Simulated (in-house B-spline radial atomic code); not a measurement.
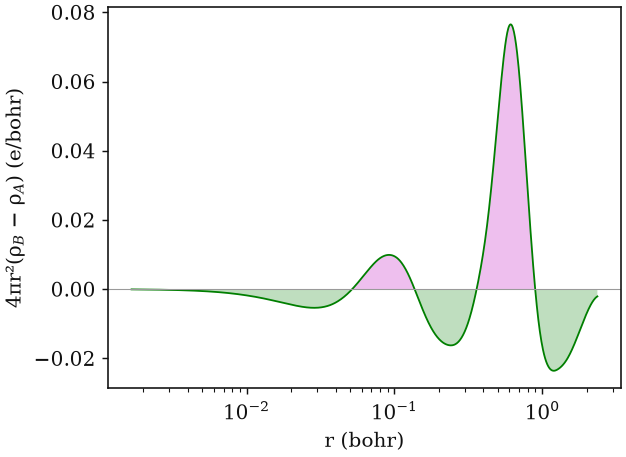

The Mg³⁺ ion in [He] 2s2 2p5 (high spin) was computed by two methods: Hartree-Fock; revTPSS. Both runs are non-relativistic, spin-polarised and spherical. Computed with an in-house B-spline radial code.

The plot shows the radial density of run B less that of run A; on the logarithmic r axis, areas aren't charges.

Question: Which run is A and which is B? Where does the charge move?

Answer: A is revTPSS; B is Hartree-Fock. B holds 0.023 electrons more than A where the difference is positive (most at r = 0.61 bohr) and 0.023 electrons fewer where it is negative (most at r = 1.2 bohr), with no net change.

Cost: two timed runs behind this took 0.15 s of wall time each, on one thread (processor not recorded).
